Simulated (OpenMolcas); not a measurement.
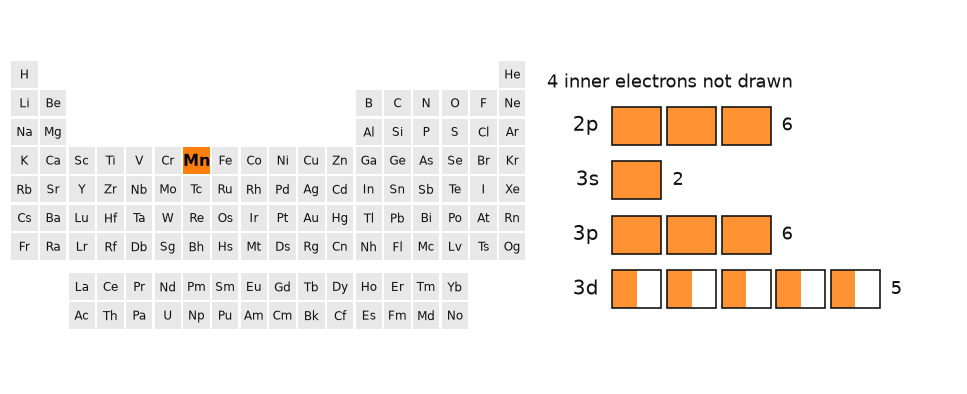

Left, the place of manganese in the periodic table; right, the outer shells of the leading configuration of the lowest level: a box for each of the 2l + 1 orbitals, shaded by the share of the shell that is filled, with the electron count at the right.

# Multiconfigurational calculation: Mn²⁺ (part 1 of 2)

- system: Mn²⁺, among 6 point charges of −1.5 e at 1.52 Å, octahedron (Oh), whose field is part of the energies.
- method: state-averaged CASSCF, active space 5 electrons in the shell 3d, basis ANO-RCC-VTZP, DKH2 scalar Hamiltonian, spin-orbit coupling by RASSI with atomic mean-field integrals (OpenMolcas)

The input:
```
&GATEWAY
Coord
1

Mn 0.0 0.0 0.0
Basis=ANO-RCC-VTZP
Group=XYZ
NoMove
AngMom=0.0 0.0 0.0
AMFI
XField
3 Angstrom 0
1.520000 0.000000 0.000000 -1.500000
0.000000 1.520000 0.000000 -1.500000
0.000000 0.000000 1.520000 -1.500000
&SEWARD
&RASSCF
FileOrb=start.orb
Symmetry=1
Spin=6
nActEl=5 0 0
Inactive=3 6
Ras2=5 0
CIRoot=1 1 1
SDav=1
CIMx=300
Iter=120 100
PrWF=0.3
OrbListing=Nothing
MaxOrb=0
SupSym
1
15 4 5 6 7 8 12 13 14 15 16 17 18 19 20 21
0
LevShft=1.5
>>> COPY $Project.JobIph JOB001
&RASSCF
FileOrb=start.orb
Symmetry=1
Spin=4
nActEl=5 0 0
Inactive=3 6
Ras2=5 0
CIRoot=24 24 1
SDav=24
CIMx=300
Iter=120 100
PrWF=0.3
OrbListing=Nothing
MaxOrb=0
SupSym
1
15 4 5 6 7 8 12 13 14 15 16 17 18 19 20 21
0
>>> COPY $Project.JobIph JOB002
&RASSCF
FileOrb=start.orb
Symmetry=1
Spin=2
nActEl=5 0 0
Inactive=3 6
Ras2=5 0
CIRoot=75 75 1
SDav=75
CIMx=300
Iter=120 100
PrWF=0.3
OrbListing=Nothing
MaxOrb=0
SupSym
1
15 4 5 6 7 8 12 13 14 15 16 17 18 19 20 21
0
>>> COPY $Project.JobIph JOB003
&RASSI
NrOfJobIphs=3 1 24 75
1
1 2 3 4 5 6 7 8 9 10 11 12 13 14 15 16 17 18 19 20 21 22 23 24
1 2 3 4 5 6 7 8 9 10 11 12 13 14 15 16 17 18 19 20 21 22 23 24 25 26 27
28 29 30 31 32 33 34 35 36 37 38 39 40 41 42 43 44 45 46 47 48 49 50 51
52 53 54 55 56 57 58 59 60 61 62 63 64 65 66 67 68 69 70 71 72 73 74 75
IphNames
JOB001
JOB002
JOB003
EJob
SpinOrbit
DIPRint=1.0
SOCoupling=1000.0
Subsets=2
Property=9
'ANGMOM' 1 'ANGMOM' 2 'ANGMOM' 3 'MLTPL  1' 1 'MLTPL  1' 2 'MLTPL  1' 3
'AMFI' 1 'AMFI' 2 'AMFI' 3
SOProperty=3
'ANGMOM' 1 'ANGMOM' 2 'ANGMOM' 3
```

The file start.orb holds starting orbitals from an earlier step. A driver script formed the levels outside the program, from RASSI's spin-orbit matrix and the active-space energies, averaged over the components of each term or state.

Hardware: 1 thread of Arm Neoverse V1, 24 GiB of memory available, shared host.

Run as:
```bash
OMP_NUM_THREADS=1 MOLCAS_MEM=1689 MOLCAS_PROJECT=a pymolcas a.inp > a.log  # once for each step of the input, in one work folder
```

Output (extracts):
```
--- SEWARD ---
Basis set label: MN.ANO-RCC...6S5P3D2F1G.

      Electronic valence basis set:
      ------------------
      Associated Effective Charge  25.000000 au
      Associated Actual Charge     25.000000 au
      Nuclear Model: Point charge

      Shell  nPrim  nBasis  Cartesian Spherical Contaminant
         s      21       6        X
         p      15       5        X
         d      10       3                 X
         f       6       2                 X
         g       4       1                 X
                  Relativistic Douglas-Kroll-Hess integrals:
                    - DKH order of Hamiltonian: 2
                    - DKH order of Properties : 0
                  Atomic mean-field integrals
--- RASSCF ---
Wave function specifications:
      -----------------------------

      Number of closed shell electrons          18
      Number of electrons in active shells       5
      Max number of holes in RAS1 space          0
      Max nr of electrons in RAS3 space          0
      Number of inactive orbitals                9
      Number of active orbitals                  5
      Number of secondary orbitals              45
      Spin quantum number                      2.5
      State symmetry                             1
Orbital specifications:
      -----------------------

      Symmetry species                           1   2
                                                ag  au
      Frozen orbitals                            0   0
      Inactive orbitals                          3   6
      Active orbitals                            5   0
      RAS1 orbitals                              0   0
      RAS2 orbitals                              5   0
      RAS3 orbitals                              0   0
      Secondary orbitals                        22  23
      Deleted orbitals                           0   0
      Number of basis functions                 30  29
      Number of CSFs                             1
      Number of root(s) required                 1
      Iter CI   SX   CI       RASSCF       Energy    max ROT     max BLB   max BLB  Level Ln srch  Step   QN
          iter iter root      energy       change     param      element    value   shift minimum  type update
 Nr of preliminary CI iterations:   1
      Total energies have been shifted. Add                -1000.00 au
        1   1   12    1  -162.90239697    0.00E+00  -6.47E-02    8  16 1  1.14E-01*  0.63   0.00    SX    NO
        2   1   12    1  -162.94080233   -3.84E-02*  5.93E-02    5  13 1 -4.90E-02*  0.63   0.00    SX    NO
        3   1   12    1  -162.95879758   -1.80E-02*  3.10E-02    6  14 1  4.22E-02*  0.57   0.00    SX    NO
        4   1   11    1  -162.96698422   -8.19E-03*  2.33E-02    5  13 1 -1.86E-02*  0.56   0.00    SX    NO
        5   1   12    1  -162.97034426   -3.36E-03* -2.30E-02    6  14 1  1.59E-02*  0.54   2.11    LS   YES
        6   1   12    1  -162.97167865   -1.33E-03* -1.27E-02    6  12 2 -2.69E-02*  0.52   1.12    QN   YES
        7   1   11    1  -162.97222009   -5.41E-04*  2.84E-03    4  10 2  5.25E-03*  0.52   0.82    QN   YES
        8   1    9    1  -162.97225587   -3.58E-05* -4.98E-04    4   7 2  4.23E-04*  0.52   1.09    QN   YES
        9   1    8    1  -162.97225709   -1.22E-06*  1.60E-04    4  10 2 -2.47E-04*  0.52   1.31    QN   YES
       10   1    6    1  -162.97225719   -1.06E-07*  9.21E-06    6  12 2 -2.70E-05   0.52   1.04    QN   YES
       11   1    5    1  -162.97225719   -6.28E-10   2.20E-06    4  17 1 -3.06E-06   0.52   1.16    QN   YES
      Convergence after 11 iterations
       12   1    5    1  -162.97225719   -2.30E-11   2.20E-06    6  12 2  5.02E-07   0.52   1.16    QN   YES
      Natural orbitals and occupation numbers for root  1
      sym 1:   1.000000   1.000000   1.000000   1.000000   1.000000
::    RASSCF root number  1 Total energy:  -1162.97225719
--- RASSCF ---
Wave function specifications:
      -----------------------------

      Number of closed shell electrons          18
      Number of electrons in active shells       5
      Max number of holes in RAS1 space          0
      Max nr of electrons in RAS3 space          0
      Number of inactive orbitals                9
      Number of active orbitals                  5
      Number of secondary orbitals              45
      Spin quantum number                      1.5
      State symmetry                             1
Orbital specifications:
      -----------------------

      Symmetry species                           1   2
                                                ag  au
      Frozen orbitals                            0   0
      Inactive orbitals                          3   6
      Active orbitals                            5   0
      RAS1 orbitals                              0   0
      RAS2 orbitals                              5   0
      RAS3 orbitals                              0   0
      Secondary orbitals                        22  23
      Deleted orbitals                           0   0
      Number of basis functions                 30  29
      Number of CSFs                            24
      Number of root(s) required                24
      Iter CI   SX   CI       RASSCF       Energy    max ROT     max BLB   max BLB  Level Ln srch  Step   QN
          iter iter root      energy       change     param      element    value   shift minimum  type update
 Nr of preliminary CI iterations:   1
      Total energies have been shifted. Add                -1000.00 au
        1   1    7    0  -162.80749758    0.00E+00  -1.08E-01*   6  14 1 -2.54E-02*  0.00   0.00    SX    NO
        2   1   13    0  -162.78449464    2.30E-02*  1.85E-01*   5  10 2 -1.12E-01*  0.00   0.00    SX    NO
        3   1   14    0  -162.76301728    2.15E-02*  4.34E-01*   5  10 2  2.02E-01*  0.00   0.00    SX    NO
        4   1   11    0  -162.30813307    4.55E-01* -3.47E-01*   5  10 2 -5.17E-01*  0.00   0.00    SX    NO
        5   1   14    0  -162.66161451   -3.53E-01* -7.30E-02    5  10 2  4.65E-01*  0.00   0.70    QN   YES
        6   1   13    0  -162.78285697   -1.21E-01* -8.60E-02    5  10 2  1.23E-01*  0.00   1.20    QN   YES
        7   1   14    0  -162.80816097   -2.53E-02*  2.09E-02    5  10 2  4.09E-02*  0.00   1.08    QN   YES
        8   1   13    0  -162.80923947   -1.08E-03* -1.52E-02    4  12 1  1.49E-02*  0.00   0.69    QN   YES
        9   1   13    0  -162.80982026   -5.81E-04* -4.54E-03    5  10 2 -4.39E-03*  0.00   1.02    QN   YES
       10   1   12    0  -162.80984596   -2.57E-05*  1.30E-03    5  10 2  7.93E-04*  0.00   0.79    QN   YES
       11   1   11    0  -162.80984823   -2.28E-06* -1.39E-04    6  12 2  1.44E-04*  0.00   0.95    QN   YES
       12   1   10    0  -162.80984827   -3.34E-08* -1.72E-05    5  10 2 -4.69E-05   0.00   0.82    QN   YES
       13   1    7    0  -162.80984827   -2.00E-09  -2.40E-06    3  11 1 -1.84E-06   0.00   0.98    QN   YES
      Convergence after 13 iterations
       14   1    7    0  -162.80984827   -7.50E-12  -2.40E-06    4  12 1  3.41E-07   0.00   0.98    QN   YES
      Natural orbitals and occupation numbers for root  1
      sym 1:   1.018131   1.744468   0.240229   1.209644   0.787528
      Natural orbitals and occupation numbers for root  2
      sym 1:   1.018141   1.209594   0.240185   1.744508   0.787572
      Natural orbitals and occupation numbers for root  3
      sym 1:   1.954060   1.000044   1.000871   0.999087   0.045938
::    RASSCF root number  1 Total energy:  -1162.88865958
::    RASSCF root number  2 Total energy:  -1162.88865958
::    RASSCF root number  3 Total energy:  -1162.88865958
::    RASSCF root number  4 Total energy:  -1162.86628464
::    RASSCF root number  5 Total energy:  -1162.86628464
::    RASSCF root number  6 Total energy:  -1162.86628464
::    RASSCF root number  7 Total energy:  -1162.85762887
::    RASSCF root number  8 Total energy:  -1162.85762887
::    RASSCF root number  9 Total energy:  -1162.84983312
::    RASSCF root number 10 Total energy:  -1162.84377756
::    RASSCF root number 11 Total energy:  -1162.84377756
::    RASSCF root number 12 Total energy:  -1162.84377756
::    RASSCF root number 13 Total energy:  -1162.80898808
::    RASSCF root number 14 Total energy:  -1162.80898808
::    RASSCF root number 15 Total energy:  -1162.80898808
::    RASSCF root number 16 Total energy:  -1162.80666599
::    RASSCF root number 17 Total energy:  -1162.80666599
::    RASSCF root number 18 Total energy:  -1162.73628035
::    RASSCF root number 19 Total energy:  -1162.73628035
::    RASSCF root number 20 Total energy:  -1162.73628035
::    RASSCF root number 21 Total energy:  -1162.72475649
::    RASSCF root number 22 Total energy:  -1162.70040284
::    RASSCF root number 23 Total energy:  -1162.70040284
::    RASSCF root number 24 Total energy:  -1162.70040284
--- RASSCF ---
Wave function specifications:
      -----------------------------

      Number of closed shell electrons          18
      Number of electrons in active shells       5
      Max number of holes in RAS1 space          0
      Max nr of electrons in RAS3 space          0
      Number of inactive orbitals                9
      Number of active orbitals                  5
      Number of secondary orbitals              45
      Spin quantum number                      0.5
      State symmetry                             1
Orbital specifications:
      -----------------------

      Symmetry species                           1   2
                                                ag  au
      Frozen orbitals                            0   0
      Inactive orbitals                          3   6
      Active orbitals                            5   0
      RAS1 orbitals                              0   0
      RAS2 orbitals                              5   0
      RAS3 orbitals                              0   0
      Secondary orbitals                        22  23
      Deleted orbitals                           0   0
      Number of basis functions                 30  29
      Number of CSFs                            75
      Number of root(s) required                75
      Iter CI   SX   CI       RASSCF       Energy    max ROT     max BLB   max BLB  Level Ln srch  Step   QN
          iter iter root      energy       change     param      element    value   shift minimum  type update
 Nr of preliminary CI iterations:   1
      Total energies have been shifted. Add                -1000.00 au
        1   1   14    0  -162.71375444    0.00E+00   5.09E-02    8  16 1 -1.50E-02*  0.00   0.00    SX    NO
        2   1   16    0  -162.70844980    5.30E-03*  1.19E-01*   5  10 2 -5.52E-02*  0.00   0.00    SX    NO
        3   1   23    0  -162.68943075    1.90E-02*  3.56E-01*   5  10 2  1.27E-01*  0.00   0.00    SX    NO
        4   1   13    0  -162.34816919    3.41E-01* -3.18E-01*   5  10 2 -4.20E-01*  0.00   0.00    SX    NO
        5   1   19    0  -162.58380865   -2.36E-01* -9.14E-02    5  10 2  4.36E-01*  0.00   0.66    QN   YES
        6   1   16    0  -162.69152970   -1.08E-01* -7.45E-02    5  10 2  1.22E-01*  0.00   1.14    QN   YES
        7   1   18    0  -162.71355656   -2.20E-02*  1.36E-02    5  10 2  3.01E-02*  0.00   1.06    QN   YES
        8   1   17    0  -162.71417821   -6.22E-04* -1.09E-02    4  12 1  1.11E-02*  0.00   0.69    QN   YES
        9   1   14    0  -162.71450990   -3.32E-04* -2.47E-03    5  10 2 -2.78E-03*  0.00   1.00    QN   YES
       10   1   12    0  -162.71452137   -1.15E-05*  4.10E-04    5  10 2  5.27E-04*  0.00   0.86    QN   YES
       11   1    9    0  -162.71452174   -3.72E-07* -1.70E-05    3  12 2  1.42E-05   0.00   0.99    QN   YES
       12   1    7    0  -162.71452174   -8.14E-10  -4.15E-06    4  12 1 -2.12E-06   0.00   0.83    QN   YES
      Convergence after 12 iterations
       13   1    7    0  -162.71452174   -4.96E-11  -4.15E-06    8  21 1 -4.30E-07   0.00   0.83    QN   YES
      Natural orbitals and occupation numbers for root  1
      sym 1:   1.319753   1.319753   0.520370   1.319753   0.520370
      Natural orbitals and occupation numbers for root  2
      sym 1:   1.877108   1.884936   0.077184   1.053517   0.107255
      Natural orbitals and occupation numbers for root  3
      sym 1:   1.890104   1.873599   0.085701   1.053423   0.097172
::    RASSCF root number  1 Total energy:  -1162.83821107
::    RASSCF root number  2 Total energy:  -1162.83224040
::    RASSCF root number  3 Total energy:  -1162.83224040
::    RASSCF root number  4 Total energy:  -1162.83224039
::    RASSCF root number  5 Total energy:  -1162.82872328
::    RASSCF root number  6 Total energy:  -1162.82872328
::    RASSCF root number  7 Total energy:  -1162.82872328
::    RASSCF root number  8 Total energy:  -1162.82664114
::    RASSCF root number  9 Total energy:  -1162.82664114
::    RASSCF root number 10 Total energy:  -1162.82664114
::    RASSCF root number 11 Total energy:  -1162.82303376
::    RASSCF root number 12 Total energy:  -1162.82303376
::    RASSCF root number 13 Total energy:  -1162.80418780
::    RASSCF root number 14 Total energy:  -1162.80418780
::    RASSCF root number 15 Total energy:  -1162.79833623
::    RASSCF root number 16 Total energy:  -1162.79833623
::    RASSCF root number 17 Total energy:  -1162.79833623
::    RASSCF root number 18 Total energy:  -1162.79759790
::    RASSCF root number 19 Total energy:  -1162.79209580
::    RASSCF root number 20 Total energy:  -1162.79209580
::    RASSCF root number 21 Total energy:  -1162.79209580
::    RASSCF root number 22 Total energy:  -1162.76970813
::    RASSCF root number 23 Total energy:  -1162.76970813
::    RASSCF root number 24 Total energy:  -1162.76970813
::    RASSCF root number 25 Total energy:  -1162.76573016
::    RASSCF root number 26 Total energy:  -1162.76011348
::    RASSCF root number 27 Total energy:  -1162.76011348
::    RASSCF root number 28 Total energy:  -1162.76011348
::    RASSCF root number 29 Total energy:  -1162.75622619
::    RASSCF root number 30 Total energy:  -1162.75622619
```

(Continued in part 2.) Outcome of the run: converged.

Cost: the OpenMolcas run behind this took 34 s (wall time) on one thread of Arm Neoverse V1. The machine was shared with other jobs, which can slow a run.
